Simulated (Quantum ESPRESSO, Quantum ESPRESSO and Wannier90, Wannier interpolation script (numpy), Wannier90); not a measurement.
## Berry curvature and Hall response of MnPd

Aim: the intrinsic anomalous Hall and Nernst conductivities of MnPd, and how far they are converged.

Calculated with Quantum ESPRESSO and Wannier90; PBE, plane waves, spinors with spin–orbit coupling; Wannier interpolation.

In doubt: a PseudoDojo file used here is known to give poor structures and forces, which bears on pressures, cells, forces and phonons.

### Step 1. Set-up

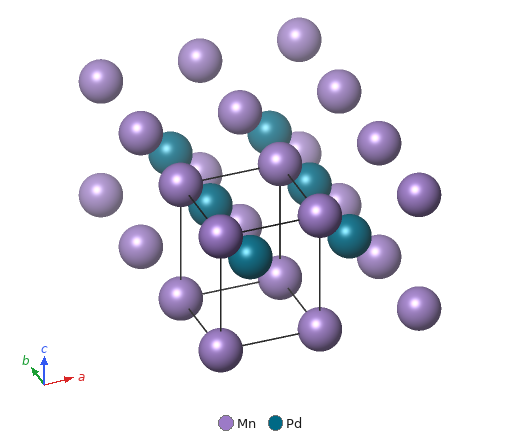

The starting structure, seen from a free direction (manganese light purple, palladium blue). 2×3×1 cells are drawn. Some periodic images of atoms are drawn too.

The cell is taken from the Crystallography Open Database. 

### Step 2. The state with spin–orbit coupling

Anomalous and spin Hall currents need spin–orbit coupling here, so the states are spinors from the start. The run fixes the density and the energy scale for the windows of the Wannier step. With the coupling on, the direction of the moments lowers the symmetry and decides which components may be finite.

Starting order: parallel moments, majority spin along (0.00, 0.00, 1.00).

Contents of scf.in:

```
&control
  calculation = 'scf', prefix = 'w', outdir = './tmp', pseudo_dir = './pseudo'
/
&system
  ibrav = 0, nat = 2, ntyp = 2
  ecutwfc = 82
  occupations = 'smearing', smearing = 'fd', degauss = 0.003675
  nbnd = 55
  noncolin = .true., lspinorb = .true.
  starting_magnetization(1) = 0.350, angle1(1) = 0.0000, angle2(1) = 0.0000
/
&electrons
  conv_thr = 1e-09, mixing_beta = 0.4, mixing_mode = 'plain', electron_maxstep = 100
/
CELL_PARAMETERS angstrom
 2.87700000 0.00000000 0.00000000
 0.00000000 2.87700000 0.00000000
 0.00000000 0.00000000 3.58500000
ATOMIC_SPECIES
 Mn 1.0 Mn.upf
 Pd 1.0 Pd.upf
ATOMIC_POSITIONS crystal
 Mn 0.00000000 0.00000000 0.00000000
 Pd 0.50000000 0.50000000 0.50000000
K_POINTS automatic
 7 7 6 0 0 0
```

The run is started by

```console
OMP_NUM_THREADS=1 mpirun -n 4 pw.x -nk 4 -in scf.in > scf.out
```

Log:

```text
[excerpt: banner, timings and solver notes left out]
Program PWSCF v.7.5 starts
     bravais-lattice index     =            0
     lattice parameter (alat)  =       5.4367  a.u.
     unit-cell volume          =     200.2468 (a.u.)^3
     number of atoms/cell      =            2
     number of atomic types    =            2
     number of electrons       =        33.00
     number of Kohn-Sham states=           55
     kinetic-energy cutoff     =      82.0000  Ry
     charge density cutoff     =     328.0000  Ry
     scf convergence threshold =      1.0E-09
     mixing beta               =       0.4000
     number of iterations used =            8  plain     mixing
     Exchange-correlation= PBE
                           (   1   4   3   4   0   0   0)
     Noncollinear calculation with spin-orbit
     celldm(1)=   5.436742  celldm(2)=   0.000000  celldm(3)=   0.000000
     celldm(4)=   0.000000  celldm(5)=   0.000000  celldm(6)=   0.000000
     crystal axes: (cart. coord. in units of alat)
               a(1) = (   1.000000   0.000000   0.000000 )
               a(2) = (   0.000000   1.000000   0.000000 )
               a(3) = (   0.000000   0.000000   1.246090 )
     reciprocal axes: (cart. coord. in units 2 pi/alat)
               b(1) = (  1.000000  0.000000  0.000000 )
               b(2) = (  0.000000  1.000000  0.000000 )
               b(3) = (  0.000000  0.000000  0.802510 )
     PseudoPot. # 1 for Mn read from file:
     ./pseudo/Mn.upf
     Pseudo is Norm-conserving + core correction, Zval = 15.0
     Generated using ONCVPSP code by D. R. Hamann
     PseudoPot. # 2 for Pd read from file:
     ./pseudo/Pd.upf
     Pseudo is Norm-conserving + core correction, Zval = 18.0
     Generated using ONCVPSP code by D. R. Hamann
     atomic species   valence    mass     pseudopotential
     Mn               15.00     1.00000     Mn( 1.00)
     Pd               18.00     1.00000     Pd( 1.00)
     16 Sym. Ops., with inversion, found
   Cartesian axes
     site n.     atom                  positions (alat units)
         1        Mn     tau(   1) = (   0.0000000   0.0000000   0.0000000  )
         2        Pd     tau(   2) = (   0.5000000   0.5000000   0.6230448  )
     number of k points=    40  Fermi-Dirac smearing, width (Ry)=  0.0037
                       cart. coord. in units 2pi/alat
        k(    1) = (   0.0000000   0.0000000   0.0000000), wk =   0.0034014
        k(    2) = (   0.0000000   0.0000000   0.1337517), wk =   0.0068027
[... cut ...]
    15.4613  15.6888  16.0441  16.2082  16.2630  16.4466  16.6164  17.5044
    18.3226  18.5041  19.0845  19.8872  20.3028  20.4699  20.8448  21.8836
    25.0989  26.3693  26.3803  27.2842  27.6184  28.0592  29.4233  29.5422
    30.1162  30.3318  31.4121  31.8141  36.9902  37.6924  37.7375
          k = 0.4286 0.4286 0.2675 (  2515 PWs)   bands (ev):
   -67.2287 -66.9016 -63.5744 -59.6044 -35.9986 -35.8887 -33.0176 -32.5335
   -32.1067 -31.6546 -31.5194 -31.4067 -31.3310 -28.6430 -28.1583 -27.8947
    12.4950  12.8250  12.9011  13.0258  13.2432  13.4628  13.5847  14.5763
    14.6581  14.7595  15.7635  15.8860  16.1181  16.3310  16.4820  16.9517
    17.4832  17.8864  19.8302  20.3770  20.9071  22.4381  22.5091  23.7540
    24.8175  25.2141  25.8049  26.5092  26.7611  27.2642  27.7286  27.8662
    28.1686  28.4549  29.9758  30.5845  39.2461  39.7868  40.3984
          k = 0.4286 0.4286-0.4013 (  2526 PWs)   bands (ev):
   -67.2286 -66.9015 -63.5744 -59.6044 -35.9987 -35.8891 -33.0153 -32.5353
   -32.1059 -31.6568 -31.5202 -31.4102 -31.3296 -28.6447 -28.1602 -27.8955
    12.8049  12.9927  13.0842  13.2730  13.3888  13.5703  13.7477  14.1193
    14.1384  15.5644  15.5700  15.8669  16.1017  16.2564  16.3929  16.4670
    16.8057  17.7003  19.7853  20.3904  22.6822  22.8505  23.9885  24.1043
    24.8235  24.8723  25.3311  25.8958  25.9627  26.8259  26.9547  27.1082
    27.4733  28.7015  28.8047  29.2236  42.0357  42.4766  43.0673
     the Fermi energy is    17.5058 ev
!    total energy              =    -488.79728352 Ry
     estimated scf accuracy    <          5.9E-10 Ry
     smearing contrib. (-TS)   =      -0.00054252 Ry
     internal energy E=F+TS    =    -488.79674100 Ry
     The total energy is F=E-TS. E is the sum of the following terms:
     one-electron contribution =    -177.88817534 Ry
     hartree contribution      =     108.31414224 Ry
     xc contribution           =     -79.07918987 Ry
     ewald contribution        =    -340.14351803 Ry
     total magnetization       =     0.00    -0.00     4.39 Bohr mag/cell
     absolute magnetization    =     4.49 Bohr mag/cell
     convergence has been achieved in  13 iterations
     XML data file, charge density, pseudopotentials, collected wavefunctions
     Called by init_run:
     Called by electrons:
     Called by c_bands:
     Called by *egterg:
     Called by h_psi:
                                        0.00s GPU  (     476 calls)
     General routines
     Parallel routines
=------------------------------------------------------------------------------=
   JOB DONE.
=------------------------------------------------------------------------------=
=------------------------------------------------------------------------------=
   JOB DONE.
=------------------------------------------------------------------------------=
```

It took 36 s on 4 MPI ranks of Intel Xeon Platinum 8375C at 2.90GHz (Ice Lake), shared host; 2.4 min of CPU time.

Read from the output:

```yaml
fermi_energy: 17.51 eV
magnetization: 0, 0, 4.39 μB
absolute_magnetization: 4.49 μB
```

Spin moment in the sphere by atom:

| atom | x (μB) | y (μB) | z (μB) | size |
| --- | --- | --- | --- | --- |
| Mn1 | 0.00 | 0.00 | 3.94 | 3.94 |
| Pd2 | 0.00 | 0.00 | 0.35 | 0.35 |

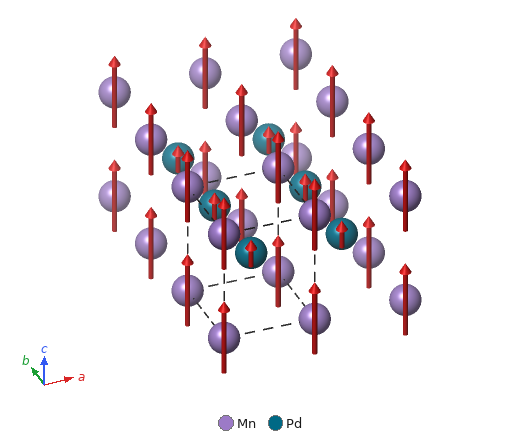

Spin moment in the sphere as arrows, the longest 3.94 μB. Each arrow also spans its atom, so small moments look longer than they are. 2×3×1 cells are drawn. Some periodic images of atoms are drawn too.

The run ends ferromagnetic, in the typed pattern.

### Step 3. Reference path

A path that lies mostly off the mesh serves as the test of the interpolation.

Contents of bands.in:

```
&control
  calculation = 'bands', prefix = 'w', outdir = './tmp', pseudo_dir = './pseudo', verbosity = 'low'
/
&system
  ibrav = 0, nat = 2, ntyp = 2
  ecutwfc = 82
  occupations = 'smearing', smearing = 'fd', degauss = 0.003675
  nbnd = 55
  noncolin = .true., lspinorb = .true.
  starting_magnetization(1) = 0.350, angle1(1) = 0.0000, angle2(1) = 0.0000
/
&electrons
  conv_thr = 1e-09, mixing_beta = 0.4, mixing_mode = 'plain', electron_maxstep = 100, diago_full_acc = .true.
/
CELL_PARAMETERS angstrom
 2.87700000 0.00000000 0.00000000
 0.00000000 2.87700000 0.00000000
 0.00000000 0.00000000 3.58500000
ATOMIC_SPECIES
 Mn 1.0 Mn.upf
 Pd 1.0 Pd.upf
ATOMIC_POSITIONS crystal
 Mn 0.00000000 0.00000000 0.00000000
 Pd 0.50000000 0.50000000 0.50000000
K_POINTS crystal_b
6
 0.00000000 0.00000000 0.00000000 10
 0.00000000 0.50000000 0.00000000 10
 0.50000000 0.50000000 0.00000000 10
 0.00000000 0.00000000 0.00000000 10
 0.00000000 0.00000000 0.50000000 10
 0.00000000 0.50000000 0.50000000 10
```

The run is started by

```console
OMP_NUM_THREADS=1 mpirun -n 4 pw.x -nk 4 -in bands.in > bands.out
```

Log:

```text
[excerpt: banner, timings and solver notes left out]
[banner, memory and clock lines left out]
     bravais-lattice index     =            0
     lattice parameter (alat)  =       5.4367  a.u.
     unit-cell volume          =     200.2468 (a.u.)^3
     number of atoms/cell      =            2
     number of atomic types    =            2
     number of electrons       =        33.00
     number of Kohn-Sham states=           55
     kinetic-energy cutoff     =      82.0000  Ry
     charge density cutoff     =     328.0000  Ry
     Exchange-correlation= PBE
[...]
-67.2377 -66.9107 -63.5811 -59.6118 -35.9740 -35.8678 -32.9906 -32.5552
   -32.0792 -31.5920 -31.5003 -31.3942 -31.2612 -28.6075 -28.1606 -27.8487
    11.7203  12.2141  12.4106  13.0179  13.8337  13.8570  14.5775  14.6659
    14.8672  15.0041  15.4678  16.1174  16.3547  16.7658  16.7674  16.9984
    17.3800  17.5479  17.7150  17.9397  18.4709  19.7893  20.0426  20.2099
    22.8733  23.0717  24.4215  24.6688  33.3449  33.5205  33.5567  33.6338
    34.8184  36.1232  37.2042  37.3079  39.2254  39.5615  39.7973
     XML data file, pseudopotentials, collected wavefunctions
                                        0.00s GPU  (     465 calls)
                                        0.00s GPU  (     465 calls)
```

It took 21 s on 4 MPI ranks.

### Step 4. States on the Wannier mesh

This interface needs every point of a uniform mesh, without symmetry, and many empty states for the outer window.

Contents of nscf.in:

```
&control
  calculation = 'nscf', prefix = 'w', outdir = './tmp', pseudo_dir = './pseudo', verbosity = 'low'
/
&system
  ibrav = 0, nat = 2, ntyp = 2
  ecutwfc = 82
  occupations = 'smearing', smearing = 'fd', degauss = 0.003675
  nbnd = 90
  noncolin = .true., lspinorb = .true.
  starting_magnetization(1) = 0.350, angle1(1) = 0.0000, angle2(1) = 0.0000
  nosym = .true., noinv = .true.
/
&electrons
  conv_thr = 1e-09, mixing_beta = 0.4, mixing_mode = 'plain', electron_maxstep = 100, diago_full_acc = .true.
/
CELL_PARAMETERS angstrom
 2.87700000 0.00000000 0.00000000
 0.00000000 2.87700000 0.00000000
 0.00000000 0.00000000 3.58500000
ATOMIC_SPECIES
 Mn 1.0 Mn.upf
 Pd 1.0 Pd.upf
ATOMIC_POSITIONS crystal
 Mn 0.00000000 0.00000000 0.00000000
 Pd 0.50000000 0.50000000 0.50000000
K_POINTS crystal
100
 0.0000000000 0.0000000000 0.0000000000 0.01000000
 0.0000000000 0.0000000000 0.2500000000 0.01000000
 0.0000000000 0.0000000000 0.5000000000 0.01000000
 ... (the rest of the uniform mesh)
```

The run is started by

```console
OMP_NUM_THREADS=1 mpirun -n 4 pw.x -nk 4 -in nscf.in > nscf.out
```

Log:

```text
[excerpt: banner, timings and solver notes left out]
[banner, memory and clock lines left out]
     bravais-lattice index     =            0
     lattice parameter (alat)  =       5.4367  a.u.
     unit-cell volume          =     200.2468 (a.u.)^3
     number of atoms/cell      =            2
     number of atomic types    =            2
     number of electrons       =        33.00
     number of Kohn-Sham states=           90
     kinetic-energy cutoff     =      82.0000  Ry
     charge density cutoff     =     328.0000  Ry
[...]
new r_m :   0.3888 (alat units)  2.1136 (a.u.) for type    2
     The potential is recalculated from file :
     ./tmp/w.save/charge-density
     Starting wfcs are   38 randomized atomic wfcs +   52 random wfcs
     Band Structure Calculation
     End of band structure calculation
     Number of k-points >= 100: set verbosity='high' to print the bands.
     the Fermi energy is    17.4470 ev
     (compare with:    17.5058 eV, computed in scf)
     XML data file, pseudopotentials, collected wavefunctions
                                        0.00s GPU  (     948 calls)
                                        0.00s GPU  (     948 calls)
```

Run time: 87 s. Hardware: 4 MPI ranks.

### Step 5. The interface to Wannier90

Overlaps between neighbouring points give spreads and the position operator; the spin matrices serve the spin current.

Contents of pw2wan.in:

```
&inputpp
  outdir = './tmp', prefix = 'w', seedname = 'w'
  write_mmn = .true., write_amn = .true., write_spn = .true., spn_formatted = .true.
/
```

The run is started by

```console
OMP_NUM_THREADS=1 mpirun -n 4 pw2wannier90.x -in pw2wan.in > pw2wannier90.out
```

Log:

```text
[excerpt: banner, timings and solver notes left out]
[banner, memory and clock lines left out]
     Reading nscf_save data
     ./tmp/w.save/
     IMPORTANT: XC functional enforced from input :
     Exchange-correlation= PBE
                           (   1   4   3   4   0   0   0)
     Any further DFT definition will be discarded
     Please, verify this is what you really want
     Reading collected, re-writing distributed wavefunctions
      Spin CASE ( non-collinear )
  Wannier mode is: standalone
  -----------------
  *** Reading nnkp
  -----------------
[...]
0.000000    0.000000    0.000000  1  1  1    1.000000
[... cut ...]
  *** Compute  A projections
  Number of local k points =      100
  AMN calculated
  ---------------
  *** Compute  M
  ---------------
  Number of local k points =      100
  MMN calculated
  ------------------
  *** Compute  Spin
  ------------------
  Number of local k points =      100
  SPIN calculated
  *** Orbital terms are not computed
  *** SHC terms are not computed
  ----------------
  *** Write bands
  ----------------
  *** Plot info is not printed
  *** Parity info is not printed
  ------------
  *** Stop pp
  ------------
     Internal routines:
     Internal routines:
```

It took 27 s on 4 MPI ranks.

### Step 6. Wannier90

The subspace is chosen for smoothness across the zone with the frozen states kept; with no localisation steps the functions are the projections of the trial orbitals on that subspace.

Contents of w.win:

```
num_wann = 36
num_bands = 74
exclude_bands = 1-16
dis_win_max = 61.93
dis_froz_max = 20.51
dis_num_iter = 100
dis_conv_tol = 1e-7
dis_mix_ratio = 0.8
num_iter = 0
conv_tol = 1e-6
conv_window = 4
num_print_cycles = 50
guiding_centres = true
spinors = true
spn_formatted = true
write_u_matrices = true
begin projections
f=0.000000,0.000000,0.000000:s;p;d
f=0.500000,0.500000,0.500000:s;p;d
end projections
begin unit_cell_cart
ang
 2.87700000 0.00000000 0.00000000
 0.00000000 2.87700000 0.00000000
 0.00000000 0.00000000 3.58500000
end unit_cell_cart
begin atoms_frac
Mn 0.00000000 0.00000000 0.00000000
Pd 0.50000000 0.50000000 0.50000000
end atoms_frac
mp_grid = 5 5 4
begin kpoints
 0.0000000000 0.0000000000 0.0000000000
 0.0000000000 0.0000000000 0.2500000000
 0.0000000000 0.0000000000 0.5000000000
 ... (the rest of the uniform mesh)
end kpoints
```

The run is started by

```console
OMP_NUM_THREADS=1 mpirun -n 4 wannier90.x w > wannier90.out
```

Log:

```text
[excerpt: banners, tables of k-points and intermediate centres left out]
                                    SYSTEM
                                    ------
                              Lattice Vectors (Ang)
                    a_1     2.877000   0.000000   0.000000
                    a_2     0.000000   2.877000   0.000000
                    a_3     0.000000   0.000000   3.585000
                   Unit Cell Volume:      29.67351  (Ang^3)
                        Reciprocal-Space Vectors (Ang^-1)
                    b_1     2.183936   0.000000   0.000000
                    b_2     0.000000   2.183936   0.000000
                    b_3     0.000000   0.000000   1.752632
 *----------------------------------------------------------------------------*
 |   Site       Fractional Coordinate          Cartesian Coordinate (Ang)     |
 +----------------------------------------------------------------------------+
 | mn   1   0.00000   0.00000   0.00000   |    0.00000   0.00000   0.00000    |
 | pd   1   0.50000   0.50000   0.50000   |    1.43850   1.43850   1.79250    |
 *----------------------------------------------------------------------------*
                                ------------
                                K-POINT GRID
                                ------------
             Grid size =  5 x  5 x  4      Total points =  100
 *---------------------------------- MAIN ------------------------------------*
 |  Number of Wannier Functions               :                36             |
 |  Number of Objective Wannier Functions     :                36             |
 |  Number of input Bloch states              :                74             |
[... cut ...]
  WF centre and spread    4  (  0.000000,  0.000000, -0.000000 )     1.79852700
  WF centre and spread    5  ( -0.000000, -0.000000,  0.000000 )     1.63205118
  WF centre and spread    6  ( -0.000000, -0.000000,  0.000000 )     1.71894597
  WF centre and spread    7  ( -0.000000,  0.000000,  0.000000 )     1.63205118
  WF centre and spread    8  ( -0.000000, -0.000000, -0.000000 )     1.71894597
  WF centre and spread    9  ( -0.000000,  0.000000,  0.000000 )     0.56162154
  WF centre and spread   10  (  0.000000, -0.000000, -0.000000 )     0.68371250
  WF centre and spread   11  (  0.000000, -0.000000, -0.000000 )     0.56032473
  WF centre and spread   12  (  0.000000,  0.000000,  0.000000 )     0.62114029
  WF centre and spread   13  ( -0.000000, -0.000000,  0.000000 )     0.56032473
  WF centre and spread   14  ( -0.000000, -0.000000, -0.000000 )     0.62114029
  WF centre and spread   15  (  0.000000,  0.000000, -0.000000 )     0.56088952
  WF centre and spread   16  ( -0.000000, -0.000000, -0.000000 )     0.64866710
  WF centre and spread   17  ( -0.000000, -0.000000,  0.000000 )     0.56817065
  WF centre and spread   18  ( -0.000000, -0.000000,  0.000000 )     0.63440568
  WF centre and spread   19  (  1.438500,  1.438500,  1.792500 )     1.89001483
  WF centre and spread   20  (  1.438500,  1.438500,  1.792500 )     1.87392907
  WF centre and spread   21  (  1.438500,  1.438500,  1.792500 )     1.98557380
  WF centre and spread   22  (  1.438500,  1.438500,  1.792500 )     1.97864560
  WF centre and spread   23  (  1.438500,  1.438500,  1.792500 )     1.88395356
  WF centre and spread   24  (  1.438500,  1.438500,  1.792500 )     1.87155404
  WF centre and spread   25  (  1.438500,  1.438500,  1.792500 )     1.88395356
  WF centre and spread   26  (  1.438500,  1.438500,  1.792500 )     1.87155404
  WF centre and spread   27  (  1.438500,  1.438500,  1.792500 )     0.72908509
  WF centre and spread   28  (  1.438500,  1.438500,  1.792500 )     0.73069700
  WF centre and spread   29  (  1.438500,  1.438500,  1.792500 )     0.71294955
  WF centre and spread   30  (  1.438500,  1.438500,  1.792500 )     0.70823345
  WF centre and spread   31  (  1.438500,  1.438500,  1.792500 )     0.71294955
  WF centre and spread   32  (  1.438500,  1.438500,  1.792500 )     0.70823345
  WF centre and spread   33  (  1.438500,  1.438500,  1.792500 )     0.70669222
  WF centre and spread   34  (  1.438500,  1.438500,  1.792500 )     0.71164019
  WF centre and spread   35  (  1.438500,  1.438500,  1.792500 )     0.72056193
  WF centre and spread   36  (  1.438500,  1.438500,  1.792500 )     0.71838213
  Sum of centres and spreads ( 25.893000, 25.893000, 32.265000 )    42.03134249
         Spreads (Ang^2)       Omega I      =    23.872883578
        ================       Omega D      =     0.000044388
                               Omega OD     =    18.158414528
    Final Spread (Ang^2)       Omega Total  =    42.031342493
 Writing checkpoint file w.chk... done
 *---------------------------------------------------------------------------*
 |                               PLOTTING                                    |
 *---------------------------------------------------------------------------*
 *===========================================================================*
 *===========================================================================*
 All done: wannier90 exiting
```

Read from the output:

| Property | Result |
| --- | --- |
| gauge-invariant spread | 23.87 Å² |
| diagonal spread | 4.44e-5 Å² |
| off-diagonal spread | 18.16 Å² |
| total spread | 42.03 Å² |

(Continued in part 2 of 3.)

[Logs and program files are shortened in this print: banners, set-up blocks, solver, clock and traceback lines can be left out without a mark of their own.]

[Logs are printed without paths, hosts, clocks, repeated set-up lines and the standing remarks that a program may print on its own settings, such as how far it seeks lower states.]

[Hosts, paths, dates, database ids (printed as entryN), source tags and the programs' standing remarks are cut or masked in the printed files.]

[Where a cell is said to come from a database of computed structures, the database is the Materials Project.]

[Lattice constants of own cells that a recipe calls measured were typed without a cited source.]
